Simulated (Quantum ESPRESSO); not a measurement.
# Lattice vibrations of W along high-symmetry lines

Tungsten (W, space group Im3̄m, No. 229), with a = 3.132 Å. The plot shows phonons computed with LDA in Quantum ESPRESSO from force constants that density-functional perturbation theory gave on 4 × 4 × 4 wavevectors, at the computed lattice constants. The density of states beside it is slightly smoothed.

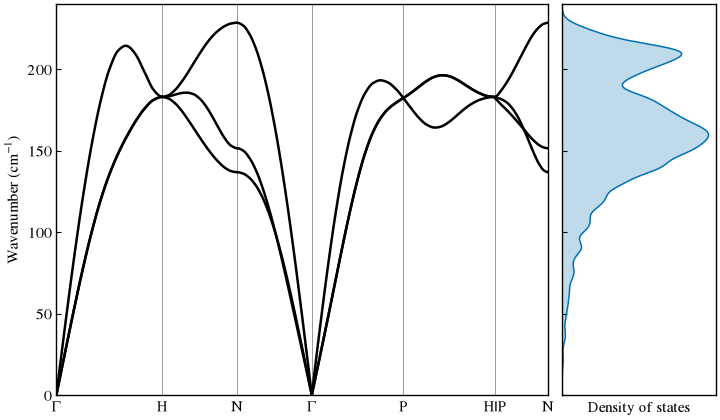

**What do the slopes of the acoustic branches at Γ tell?** The slopes of the acoustic branches next to Γ give speeds of sound towards H of 3.0 km/s for the two transverse waves and 4.9 km/s for the longitudinal one.

**What is the highest frequency on the path, in cm⁻¹ and in meV?** 228 cm⁻¹, which is 28.3 meV.

**Which of the acoustic branches coincide along a line from Γ?** Along Γ–H, for example, the two lowest branches coincide: they are the transverse acoustic pair, which reaches 183 cm⁻¹ at H.

**How many atoms does the primitive cell hold, judging by the number of branches?** One: there are 3 branches, three for each atom.

Measured cost of this study's runs, whether or not they are used above (LDA, W, 1 atom, k-mesh 16×16×16, cutoff 70 Ry, q-mesh 4×4×4), on shared hosts:

| program | run | hardware | wall time |
| --- | --- | --- | --- |
| Quantum ESPRESSO's ph.x | phonons by linear response | 4 MPI ranks of Arm Neoverse V1 | 47 min |
| Quantum ESPRESSO's matdyn.x | phonon dispersion | 1 thread of Arm Neoverse V1 | 0.47 s |

Each time is that of one step. Some steps read the files of earlier runs, which need not all be listed here.

[This study's Quantum ESPRESSO runs used version 7.5.]
